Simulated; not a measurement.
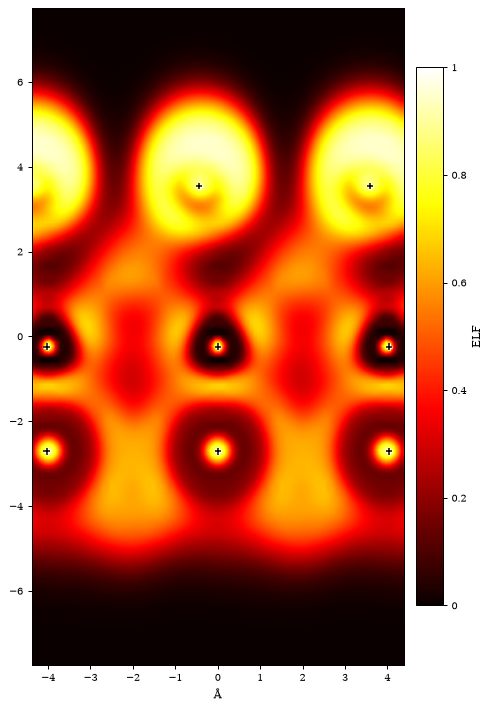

The ELF on a plane through atoms (crosses mark nuclei in the plane).

Computed with DFT PBE+D3(BJ), scalar-relativistic, plane waves, PAW.

Candidates:
A. TePtN (slab), a = 3.94 Å, b = 3.94 Å, c = 20.64 Å, α = 90.00°, β = 90.00°, γ = 120.00°. A point of a scan over the structure, not its minimum; PAW files of the earlier set (soft_1).
B. Sn2SO2 (slab), a = 3.82 Å, b = 3.82 Å, c = 19.36 Å, α = 90.00°, β = 90.00°, γ = 90.00°. A point of a scan over the structure, not its minimum; not relaxed (largest force 0.7 eV/Å); PAW files of the earlier set (soft_1); spin-polarised.
C. Al4Cu2Si (slab), a = 4.03 Å, b = 4.03 Å, c = 21.87 Å, α = 90.00°, β = 90.00°, γ = 60.00°. A point of a scan over the structure, not its minimum; not relaxed (largest force 1.7 eV/Å); computed without spin polarisation; PAW files of the earlier set (soft_1).

Question: Which candidate gave the map?

Answer: Candidate C: Al4Cu2Si on the (110) plane of the calculation cell, a cut from vacuum to vacuum, which holds Cu, Al and Si. Al–Cu (2.47 Å): the ELF is about 0.50 at the midpoint.

Wall time of the runs: PBE+D3(BJ) single point (2 runs, 5 to 7 atoms), 35 to 62 s each; PBE+D3(BJ) relaxation (6 atoms), 3.2 min. They ran on one thread of Intel Xeon 6975P-C (Granite Rapids) or Intel Xeon Platinum 8175M (Skylake/Cascade Lake). Each time covers all that its run computed. The hosts were shared with other jobs. The program was a development build.
